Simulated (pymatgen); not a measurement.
# Ti₂Cd seen with X-rays and with neutrons

Ti₂Cd, tetragonal, space group I4/mmm (No. 139), with a = 2.865 Å and c = 13.420 Å. The two patterns below are simulations from the same structure, for Mo Kα₁ radiation (0.7093 Å) and neutrons of 1.909 Å (without magnetic scattering). The axis d doesn’t depend on the wavelength, so lines of the same planes stand at the same place.

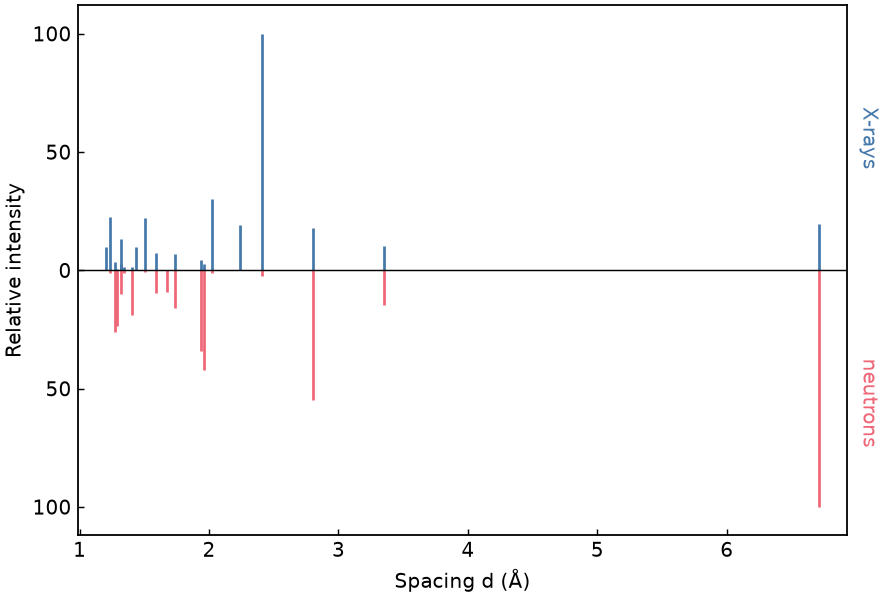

In the range that both cover, (103) (d = 2.413 Å) is the strongest line with X-rays and (002) (d = 6.710 Å) with neutrons. (002) goes from 20 % with X-rays to 100 % with neutrons. (103) goes from 100 % with X-rays to 2 % with neutrons. X-rays scatter from electrons, so Cd with 48 of them outweighs Ti with 22, and the atoms' scattering falls off towards small d. Neutrons scatter from nuclei, without such a fall-off, and with scattering lengths that have nothing to do with the number of electrons: 4.9 fm for Cd and −3.4 fm for Ti. The negative sign of Ti means a phase opposite to that of the other nuclei. The X-ray pattern was computed with B factors of 0.2 to 0.3 Å², the neutron pattern with B factors of 0.8 to 0.9 Å². Both patterns are scaled to their strongest line in the range shown; lines under about 0.5 % are missing.

Measured cost of the runs behind these results (pymatgen, Ti2Cd), all on 1 thread of Arm Neoverse V2, shared host:

| run | wall time |
| --- | --- |
| X-ray powder pattern | 1.4 s |
| neutron powder pattern | 1.4 s |
